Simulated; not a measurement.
# The hydrogen on a lattice site H_N in Al3GaN4 (Pm) at charge +2

Wanted: the geometry of H_N at charge +2 in Al3GaN4 (Pm), and the states that it brings. We take a cell of 96 host atoms with 1 N taken out and 1 H put in.

Method: plane-wave PAW DFT, PBEsol; relaxation and single points of a defect supercell at fixed charge in a uniform background.

## 1. The starting structure

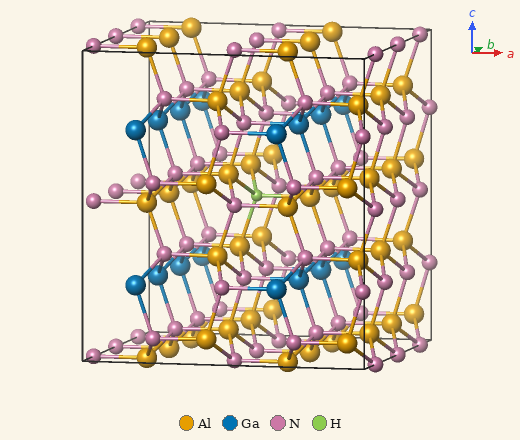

The cell as given, slightly off an axis (aluminium orange, gallium blue, nitrogen pink, hydrogen green). Some periodic images of atoms are drawn too.

The cell holds 96 atoms: 36 Al, 12 Ga, 47 N and 1 H. Its edges and angles: a = 10.087 Å, b = 9.390 Å, c = 10.836 Å, α = 90.0°, β = 90.0°, γ = 90.0°. It derives from Al3GaN4 (space group Pm). Nearest the centre at fractional (0.561, 0.500, 0.584): H78 at 0.00 Å, Al66 at 1.90 Å, Al91 at 1.90 Å, Al75 at 1.90 Å, Al73 at 1.91 Å, N23 at 3.07 Å, N48 at 3.09 Å, N32 at 3.09 Å. The cell carries charge +2.

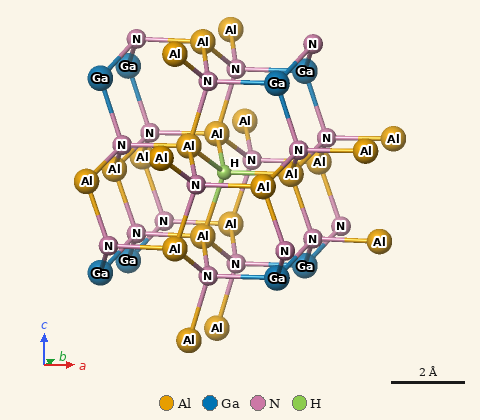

The atoms within 5 Å of the centre.

Known beforehand: the electronic dielectric constant, (4.99, 4.79, 4.80), and the static one, (9.98, 8.63, 8.67), from a response run on this crystal (DFPT, PBEsol) at that run's own cell.

The cell's shortest repeat is 9.4 Å.

## 2. Relaxing the atoms, PBEsol

Each atom starts 0.05 Å or so off its site in a random direction: a symmetric start keeps its symmetry, and would miss off-centre moves and Jahn–Teller distortions. Forces are taken at one point at (¼, ¼, ¼). The cell holds 2 electrons fewer than the neutral one, with a uniform background that keeps it neutral on the whole.

Contents of qp2.relax/input.yaml:

```yaml
crystal:
  lattice:
    - [10.08692036, 0.0, 0.00025278]
    - [0.0, 9.39015678, 0.0]
    - [-0.00644816, 0.0, 10.83601904]
  atoms:
    - { symbol: Al, position: [0.25011429, 0.16666667, 0.08366547] }
    - { symbol: Al, position: [0.00045975, 0.16666667, 0.41740262] }
    - { symbol: Al, position: [0.00054363, 0.0, 0.16584607] }
    - { symbol: Ga, position: [0.24970976, 0.0, 0.33310101] }
    - { symbol: "N", position: [0.05558729, 0.0, 0.33316331] }
    - { symbol: "N", position: [0.06122767, 0.16666667, 0.08357752] }
    - { symbol: "N", position: [0.31256195, 0.16666667, 0.42009678] }
    - { symbol: "N", position: [0.31159516, 0.0, 0.16314772] }
    - { symbol: Al, position: [0.25011429, 0.16666667, 0.58366547] }
    - { symbol: Al, position: [0.00045975, 0.16666667, 0.91740262] }
    - { symbol: Al, position: [0.00054363, 0.0, 0.66584607] }
    - { symbol: Ga, position: [0.24970976, 0.0, 0.83310101] }
    - { symbol: "N", position: [0.05558729, 0.0, 0.83316331] }
    - { symbol: "N", position: [0.06122767, 0.16666667, 0.58357752] }
    - { symbol: "N", position: [0.31256195, 0.16666667, 0.92009678] }
    - { symbol: "N", position: [0.31159516, 0.0, 0.66314772] }
    - { symbol: Al, position: [0.25011429, 0.5, 0.08366547] }
    - { symbol: Al, position: [0.00045975, 0.5, 0.41740262] }
    - { symbol: Al, position: [0.00054363, 0.33333333, 0.16584607] }
    - { symbol: Ga, position: [0.24970976, 0.33333333, 0.33310101] }
    - { symbol: "N", position: [0.05558729, 0.33333333, 0.33316331] }
    - { symbol: "N", position: [0.06122767, 0.5, 0.08357752] }
    - { symbol: "N", position: [0.31256195, 0.5, 0.42009678] }
    - { symbol: "N", position: [0.31159516, 0.33333333, 0.16314772] }
    - { symbol: Al, position: [0.25011429, 0.5, 0.58366547] }
    - { symbol: Al, position: [0.00045975, 0.5, 0.91740262] }
    - { symbol: Al, position: [0.00054363, 0.33333333, 0.66584607] }
    - { symbol: Ga, position: [0.24970976, 0.33333333, 0.83310101] }
    - { symbol: "N", position: [0.05558729, 0.33333333, 0.83316331] }
    - { symbol: "N", position: [0.06122767, 0.5, 0.58357752] }
    - { symbol: "N", position: [0.31256195, 0.5, 0.92009678] }
    - { symbol: "N", position: [0.31159516, 0.33333333, 0.66314772] }
    - { symbol: Al, position: [0.25011429, 0.83333333, 0.08366547] }
    - { symbol: Al, position: [0.00045975, 0.83333333, 0.41740262] }
    - { symbol: Al, position: [0.00054363, 0.66666667, 0.16584607] }
    - { symbol: Ga, position: [0.24970976, 0.66666667, 0.33310101] }
    - { symbol: "N", position: [0.05558729, 0.66666667, 0.33316331] }
    - { symbol: "N", position: [0.06122767, 0.83333333, 0.08357752] }
    - { symbol: "N", position: [0.31256195, 0.83333333, 0.42009678] }
    - { symbol: "N", position: [0.31159516, 0.66666667, 0.16314772] }
    - { symbol: Al, position: [0.25011429, 0.83333333, 0.58366547] }
    - { symbol: Al, position: [0.00045975, 0.83333333, 0.91740262] }
    - { symbol: Al, position: [0.00054363, 0.66666667, 0.66584607] }
    - { symbol: Ga, position: [0.24970976, 0.66666667, 0.83310101] }
    - { symbol: "N", position: [0.05558729, 0.66666667, 0.83316331] }
    - { symbol: "N", position: [0.06122767, 0.83333333, 0.58357752] }
    - { symbol: "N", position: [0.31256195, 0.83333333, 0.92009678] }
    - { symbol: "N", position: [0.31159516, 0.66666667, 0.66314772] }
    - { symbol: Al, position: [0.75011429, 0.16666667, 0.08366547] }
    - { symbol: Al, position: [0.50045975, 0.16666667, 0.41740262] }
    - { symbol: Al, position: [0.50054363, 0.0, 0.16584607] }
    - { symbol: Ga, position: [0.74970976, 0.0, 0.33310101] }
    - { symbol: "N", position: [0.55558729, 0.0, 0.33316331] }
    - { symbol: "N", position: [0.56122767, 0.16666667, 0.08357752] }
    - { symbol: "N", position: [0.81256195, 0.16666667, 0.42009678] }
    - { symbol: "N", position: [0.81159516, 0.0, 0.16314772] }
    - { symbol: Al, position: [0.75011429, 0.16666667, 0.58366547] }
    - { symbol: Al, position: [0.50045975, 0.16666667, 0.91740262] }
    - { symbol: Al, position: [0.50054363, 0.0, 0.66584607] }
    - { symbol: Ga, position: [0.74970976, 0.0, 0.83310101] }
    - { symbol: "N", position: [0.55558729, 0.0, 0.83316331] }
    - { symbol: "N", position: [0.56122767, 0.16666667, 0.58357752] }
    - { symbol: "N", position: [0.81256195, 0.16666667, 0.92009678] }
    - { symbol: "N", position: [0.81159516, 0.0, 0.66314772] }
    - { symbol: Al, position: [0.75011429, 0.5, 0.08366547] }
    - { symbol: Al, position: [0.50045975, 0.5, 0.41740262] }
    - { symbol: Al, position: [0.50054363, 0.33333333, 0.16584607] }
    - { symbol: Ga, position: [0.74970976, 0.33333333, 0.33310101] }
    - { symbol: "N", position: [0.55558729, 0.33333333, 0.33316331] }
    - { symbol: "N", position: [0.56122767, 0.5, 0.08357752] }
    - { symbol: "N", position: [0.81256195, 0.5, 0.42009678] }
    - { symbol: "N", position: [0.81159516, 0.33333333, 0.16314772] }
    - { symbol: Al, position: [0.75011429, 0.5, 0.58366547] }
    - { symbol: Al, position: [0.50045975, 0.5, 0.91740262] }
    - { symbol: Al, position: [0.50054363, 0.33333333, 0.66584607] }
    - { symbol: Ga, position: [0.74970976, 0.33333333, 0.83310101] }
    - { symbol: "N", position: [0.55558729, 0.33333333, 0.83316331] }
    - { symbol: H, position: [0.56122767, 0.5, 0.58357752] }
    - { symbol: "N", position: [0.81256195, 0.5, 0.92009678] }
    - { symbol: "N", position: [0.81159516, 0.33333333, 0.66314772] }
    - { symbol: Al, position: [0.75011429, 0.83333333, 0.08366547] }
    - { symbol: Al, position: [0.50045975, 0.83333333, 0.41740262] }
    - { symbol: Al, position: [0.50054363, 0.66666667, 0.16584607] }
    - { symbol: Ga, position: [0.74970976, 0.66666667, 0.33310101] }
    - { symbol: "N", position: [0.55558729, 0.66666667, 0.33316331] }
    - { symbol: "N", position: [0.56122767, 0.83333333, 0.08357752] }
    - { symbol: "N", position: [0.81256195, 0.83333333, 0.42009678] }
    - { symbol: "N", position: [0.81159516, 0.66666667, 0.16314772] }
    - { symbol: Al, position: [0.75011429, 0.83333333, 0.58366547] }
    - { symbol: Al, position: [0.50045975, 0.83333333, 0.91740262] }
    - { symbol: Al, position: [0.50054363, 0.66666667, 0.66584607] }
    - { symbol: Ga, position: [0.74970976, 0.66666667, 0.83310101] }
    - { symbol: "N", position: [0.55558729, 0.66666667, 0.83316331] }
    - { symbol: "N", position: [0.56122767, 0.83333333, 0.58357752] }
    - { symbol: "N", position: [0.81256195, 0.83333333, 0.92009678] }
    - { symbol: "N", position: [0.81159516, 0.66666667, 0.66314772] }
  host:
    repeats: [2, 3, 2]
    atoms:
      - { symbol: Al, position: [0.50022857, 0.5, 0.16733093] }
      - { symbol: Al, position: [0.00091951, 0.5, 0.83480524] }
      # ... 6 more atoms of the perfect host
total_charge: 2
basis:
  ecutwfc: 420
  xc_grid: 2
hamiltonian:
  xc: pbesol
kpoints:
  mp_grid: { grid: [1, 1, 1], shift: [0.25, 0.25, 0.25] }
scf:
  occupations: { method: fixed }
  max_iter: 80
output:
  forces: true
  charged_corrections:
    epsilon: [4.99, 4.79, 4.8]
    static_epsilon: [9.98, 8.63, 8.67]
    defect_position: [0.561228, 0.5, 0.583578]
relax:
  f_tol: 0.02
  max_steps: 80
  random_displacement: { amplitude: 0.05, seed: 2142 }
checkpoint:
  write: "../qp2.relax.run"
  compress: false
  write_wavefunctions: true
  write_every: 100000
```

Command:

```bash
$ dft run input.yaml --threads 8 --pin off --max-ram 14131MiB --backend cpu --events-out ev --progress --plain --runs-dir out
```

Numbers of over 12 decimals in the logs are rounded to 6 here.

Log:

```text
[... repeated set-up lines and file paths are left out, and long positions are rounded to six places ...]
Engine: dft, aarch64-unknown-linux-gnu
Pseudopotentials: kind: paw
Pseudopotential: Al, paw, valence charge 3, recommended cutoff 420 eV (normal), Al.paw
Pseudopotential: Ga, paw, valence charge 13, recommended cutoff 420 eV (normal), Ga.paw
Pseudopotential: N, paw, valence charge 5, recommended cutoff 420 eV (normal), N.paw
Pseudopotential: H, paw, valence charge 1, recommended cutoff 420 eV (normal), H.paw
Functional definition: PBEsol
  exchange = pbesol_x
  correlation = pbesol_c
Crystal: 96 atoms, lattice volume = 1026.364 Å³
Basis set: ecut = 420 eV, 20007 PW (Γ), exchange–correlation on 144×128×150 points (8 copies of the dense FFT grid, shifted against one another)
Bands: 345, of which v1, the nominal top of the filled ones, is band 249 counted from 1 (248 counted from 0)
Symmetry: 1 space group operations
k-points: 1
Non-local potential: Al, projectors of the file, l = 0: 2, l = 1: 2, l = 2: 1
Non-local potential: Ga, projectors of the file, l = 0: 2, l = 1: 2, l = 2: 3, l = 3: 1
Non-local potential: N, projectors of the file, l = 0: 2, l = 1: 2, l = 2: 1
Non-local potential: H, projectors of the file, l = 0: 2, l = 1: 1
PAW form: soft (Blöchl's): semilocal exchange-correlation on the pseudo side does not see the compensation charge
PAW frozen core: Al, regenerated for the run's functional, and the local potential with it (the file was generated under x = pbe(κ = 0.804, μ = 0.219515), c = pbe(β = 0.066725))
PAW frozen core: Ga, regenerated for the run's functional, and the local potential with it (the file was generated under x = pbe(κ = 0.804, μ = 0.219515), c = pbe(β = 0.066725))
PAW frozen core: N, regenerated for the run's functional, and the local potential with it (the file was generated under x = pbe(κ = 0.804, μ = 0.219515), c = pbe(β = 0.066725))
PAW one-centre angular grid: Al, 110 points (default); XC on 64 Gauss nodes
PAW one-centre angular grid: Ga, 590 points (default); XC on 64 Gauss nodes
PAW one-centre angular grid: N, 110 points (default); XC on 64 Gauss nodes
PAW one-centre angular grid: H, 110 points (default); XC on 64 Gauss nodes
Initial density: superposition of atomic densities (neutral atoms scaled as one to the charged cell's electrons: chi_scale 0, normalization atom), corrected by the library's trained network
Initial wavefunctions: pseudopotential atomic-orbital guess
Functional: x = pbesol(κ = 0.804, μ = 0.123457), c = pbesol(β = 0.046)
SCF iter   1: F=—  HF=-81736.974092 eV  |F-HF|=—  |Δ(HF+E_count)|=         —  Δρ=1.14e-2  dr2=3.71e0  ethr=1.77e-3  ⟨swp⟩=5.0  Hψ=1149  notcnv=0  defer=93
preconditioner: auto → Resta (q_TF=auto, 2.418 Å⁻¹)  ε∞=4.1  [insulator: Δε(μ)=2.865 eV  Ē_g=14.741 eV  n_scr=252 (ndim 8)  ℏωp=25.9 eV  f_vac=0.000  ε∞_Penn≈4.1]
SCF iter   2: F=—  HF=-81736.009162 eV  |F-HF|=—  |Δ(HF+E_count)|=   9.65e-1  Δρ=4.06e-3  dr2=6.68e-1  ethr=7.44e-4  ⟨swp⟩=4.0  Hψ=569  notcnv=0  defer=94
SCF iter   3: F=—  HF=-81735.791951 eV  |F-HF|=—  |Δ(HF+E_count)|=   2.17e-1  Δρ=2.38e-3  dr2=7.99e-2  ethr=1.34e-4  ⟨swp⟩=3.0  Hψ=588  notcnv=0  defer=94
SCF iter   4: F=—  HF=-81735.761463 eV  |F-HF|=—  |Δ(HF+E_count)|=   3.05e-2  Δρ=9.91e-4  dr2=1.07e-2  ethr=1.60e-5  ⟨swp⟩=3.0  Hψ=505  notcnv=0  defer=94
SCF iter   5: F=—  HF=-81735.759690 eV  |F-HF|=—  |Δ(HF+E_count)|=   1.77e-3  Δρ=3.37e-4  dr2=1.23e-3  ethr=2.14e-6  ⟨swp⟩=2.0  Hψ=500  notcnv=0  defer=94
SCF iter   6: F=—  HF=-81735.757424 eV  |F-HF|=—  |Δ(HF+E_count)|=   2.27e-3  Δρ=1.10e-4  dr2=1.34e-4  ethr=2.46e-7  ⟨swp⟩=2.0  Hψ=590  notcnv=0  defer=94
SCF iter   7: F=—  HF=-81735.757399 eV  |F-HF|=—  |Δ(HF+E_count)|=   2.46e-5  Δρ=3.96e-5  dr2=1.67e-5  ethr=2.69e-8  ⟨swp⟩=2.0  Hψ=485  notcnv=0  defer=94
SCF iter   8: F=-81735.757397 eV  HF=-81735.757399 eV  |F-HF|=2.20e-6  |Δ(HF+E_count)|=   8.98e-9  Δρ=1.94e-5  dr2=3.95e-6  ethr=2.01e-9  ⟨swp⟩=3.0  Hψ=847  notcnv=0
SCF 1 converged in 8 iterations: F = -81735.757397 eV  dr2 = 3.95e-6
  greatest PAW one-centre occupation: 0.996 electrons in one spin orbital (limit 2), on the Ga atom at site 19 (counted from 0), in its partial waves of l = 2
relax step   1: F+E_penalty+E_count = -81735.75739674 eV  Δ(F+E_penalty+E_count) = +0.000e0 eV  max|allowed force component| = 3.713e0 eV/Å  Δτ_max = 0.0000 Å  (8 SCF iters, dr2 threshold 1.00e-5 eV, accepted)
[... the SCF cycles and remarks between the steps are left out from here to the last step ...]
relax step   2: F+E_penalty+E_count = -81739.01970929 eV  Δ(F+E_penalty+E_count) = -3.262e0 eV  max|allowed force component| = 1.229e0 eV/Å  Δτ_max = 0.1970 Å  (6 SCF iters, dr2 threshold 1.00e-4 eV, accepted)
relax step   3: F+E_penalty+E_count = -81740.00662325 eV  Δ(F+E_penalty+E_count) = -9.869e-1 eV  max|allowed force component| = 3.270e-1 eV/Å  Δτ_max = 0.0902 Å  (6 SCF iters, dr2 threshold 9.44e-5 eV, accepted)
relax step   4: F+E_penalty+E_count = -81740.06189921 eV  Δ(F+E_penalty+E_count) = -5.528e-2 eV  max|allowed force component| = 8.055e-2 eV/Å  Δτ_max = 0.0314 Å  (5 SCF iters, dr2 threshold 7.57e-6 eV, accepted)
relax step   5: F+E_penalty+E_count = -81740.06906675 eV  Δ(F+E_penalty+E_count) = -7.168e-3 eV  max|allowed force component| = 3.970e-2 eV/Å  Δτ_max = 0.0341 Å  (6 SCF iters, dr2 threshold 4.06e-7 eV, accepted)
relax step   6: F+E_penalty+E_count = -81740.07134520 eV  Δ(F+E_penalty+E_count) = -2.278e-3 eV  max|allowed force component| = 2.307e-2 eV/Å  Δτ_max = 0.0293 Å  (6 SCF iters, accepted)
relax step   7: F+E_penalty+E_count = -81740.07158241 eV  Δ(F+E_penalty+E_count) = -2.372e-4 eV  max|allowed force component| = 2.870e-2 eV/Å  Δτ_max = 0.0371 Å  (6 SCF iters, accepted)
SCF iter   1: F=—  HF=-81740.074100 eV  |F-HF|=—  |Δ(HF+E_count)|=         —  Δρ=1.55e-4  dr2=2.98e-4  ethr=7.07e-7  ⟨swp⟩=4.0  Hψ=673  notcnv=0  defer=94
SCF iter   2: F=—  HF=-81740.074044 eV  |F-HF|=—  |Δ(HF+E_count)|=   5.61e-5  Δρ=8.40e-5  dr2=8.55e-5  ethr=5.99e-8  ⟨swp⟩=2.0  Hψ=354  notcnv=0  defer=93
SCF iter   3: F=—  HF=-81740.071817 eV  |F-HF|=—  |Δ(HF+E_count)|=   2.23e-3  Δρ=3.35e-5  dr2=1.27e-5  ethr=1.72e-8  ⟨swp⟩=2.0  Hψ=464  notcnv=0  defer=92
SCF iter   4: F=—  HF=-81740.071814 eV  |F-HF|=—  |Δ(HF+E_count)|=   3.04e-6  Δρ=6.29e-6  dr2=3.77e-7  ethr=2.55e-9  ⟨swp⟩=2.0  Hψ=502  notcnv=0  defer=92
SCF iter   5: F=-81740.071814 eV  HF=-81740.071814 eV  |F-HF|=2.82e-8  |Δ(HF+E_count)|=   1.30e-8  Δρ=1.96e-6  dr2=3.73e-8  ethr=2.01e-11  ⟨swp⟩=4.0  Hψ=848  notcnv=0
SCF 8 converged in 5 iterations: F = -81740.071814 eV  dr2 = 3.73e-8
relax step   8: F+E_penalty+E_count = -81740.07181386 eV  Δ(F+E_penalty+E_count) = -2.314e-4 eV  max|allowed force component| = 5.816e-3 eV/Å  Δτ_max = 0.0120 Å  (5 SCF iters, accepted)
NSCF: frozen V_eff on 1 k-points
the band table was solved once a step of the walk had ended and its energy, with any forces and stress, was formed, with the checks that follow a solve (1634 applications of the Hamiltonian). They found nothing against the state; [...]
SCF converged after 5 iterations
Free energy (F): -81740.071814 eV
Harris-Foulkes:  -81740.071814 eV  (|F-HF|=2.82e-8)
Internal energy: -81740.071814 eV  (E = F + TS)
E sigma→0 (E₀):  -81740.071814 eV
Fermi energy:    7.484903 eV
--- Per-component energies (eV) ---
  E_band       = 233.868310
  E_kinetic    = 8527.784277
  E_local      = -38377.170839  (includes V_loc(G=0)·N_el)
  E_nonlocal   = 7663.575574
  E_hartree    = 16935.323222
  E_xc         = -5085.651093
  E_vxc        = -5383.770847  (∫ρ·V_xc dr)
  E_paw        = -45588.486187  (= ΣΔE_a)
  E_vpaw       = -6067.200306  (= ΣTr[D̂ρ^β])
  E_aug_tail   = 0.002383  (compensation charges beyond the density's cutoff)
  E_ewald      = -25827.814535
  E_core_change = 12.365383  (= ΣΔE_core)
  E_smearing   = -0.000000  (= −TS)
  E_closure    = 0.000000  (closes the sum)
  E_deformation_potential = 34.626557  (in the stress; not in F)
  Σ components = -81740.071814   (vs F -81740.071814, Δ=0.00e0)
--- Forces (eV/Å), atoms counted from 1 ---
  atom   1  Al    -0.00148731    -0.00029754    -0.00029141
  atom   2  Al    -0.00089327    -0.00131017    -0.00109200
  [... 20 atoms left out ...]
  atom  23  N     -0.00032093     0.00046339     0.00166640
  [... 8 atoms left out ...]
  atom  32  N      0.00038247     0.00375519     0.00058508
  [... 15 atoms left out ...]
  atom  48  N     -0.00012676    -0.00237919     0.00061012
  [... 17 atoms left out ...]
  atom  66  Al     0.00426141    -0.00014196    -0.00581541
  [... 6 atoms left out ...]
  atom  73  Al    -0.00477825     0.00081919     0.00067235
  [... 1 atom left out ...]
  atom  75  Al     0.00460857    -0.00424914     0.00236763
  [... 2 atoms left out ...]
  atom  78  H     -0.00246089     0.00019051    -0.00160386
  [... 1 atom left out ...]
  atom  80  N      0.00544385     0.00044677    -0.00126968
  [... 10 atoms left out ...]
  atom  91  Al     0.00443576     0.00428724     0.00267162
  [... 4 atoms left out ...]
  atom  96  N      0.00446255    -0.00036394    -0.00079479
  max |Σ_I F_I| component: 2.24e-4 eV/Å
--- Charged-cell corrections in eV (Makov–Payne, q = +2.000 e, ε = [9.980, 8.630, 8.670]) ---
  F (periodic)     = -81740.071814  (uncorrected; the corrections below are reported, never added to it)
  E_corr1          = +0.886747  (monopole, q²α_M/2ε̄L, of the cell on which ε is isotropic)
  F Makov-Payne    = -81739.185067  (F + E_corr1; no measured alignment; for a localised charge, not one spread in a band: unchecked)
  no potential alignment in this run, which stands beside a crystal: run the host's input off dft write-host-input, and read the two finished runs by dft place-levels (neither reads a slab, a wire or a sheet, whose cell leaves a vacuum)
--- Band table (eV) ---
  k-point 0: bands = ["-7.5541", "-7.2319", "-7.1887", "-7.1121", [... 337 left out ...] "17.3628", "17.3913", "17.4142", "17.4498"]
--- Relaxed structure (8 steps of the walk, 8 accepted, 0 SCFs on fresh bases) ---
  F+E_penalty+E_count = -81740.07181386 eV   max|allowed force component| = 5.816e-3 eV/Å
  atoms:
    - { symbol: Al, position: [0.250068, 0.165810, 0.083852] }
    - { symbol: Al, position: [0.000124, 0.165635, 0.416996] }
    [... 20 atoms left out ...]
    - { symbol: N, position: [0.310637, 0.499624, 0.421288] }
    [... 8 atoms left out ...]
    - { symbol: N, position: [0.309792, 0.333821, 0.662851] }
    [... 15 atoms left out ...]
    - { symbol: N, position: [0.309866, 0.665226, 0.662848] }
    [... 17 atoms left out ...]
    - { symbol: Al, position: [0.491992, 0.499607, 0.399139] }
    [... 6 atoms left out ...]
    - { symbol: Al, position: [0.788681, 0.499526, 0.584048] }
    [... 1 atom left out ...]
    - { symbol: Al, position: [0.492482, 0.316034, 0.674645] }
    [... 2 atoms left out ...]
    - { symbol: H, position: [0.551691, 0.499461, 0.584636] }
    [... 1 atom left out ...]
    - { symbol: N, position: [0.811401, 0.330912, 0.664759] }
    [... 10 atoms left out ...]
    - { symbol: Al, position: [0.492485, 0.683210, 0.674666] }
    [... 4 atoms left out ...]
    - { symbol: N, position: [0.811384, 0.668182, 0.664727] }
```

It took 84 s on 8 threads of Arm Neoverse V1, shared host; peak memory 2.2 GiB.

[end of part 1 of 2]

[Logs are printed without paths, hosts, clocks, repeated set-up lines and the standing remarks that a program may print on its own settings, such as how far it seeks lower states.]

[Hosts, paths, dates, database ids (printed as entryN), source tags and the programs' standing remarks are cut or masked in the printed files.]

[A defect's name tells the site on which it was built; relaxed atoms can leave that site.]

[For some hosts the program warned that the k-mesh of the response run may be too coarse for force constants and the static dielectric constant; such warnings are not shown here.]
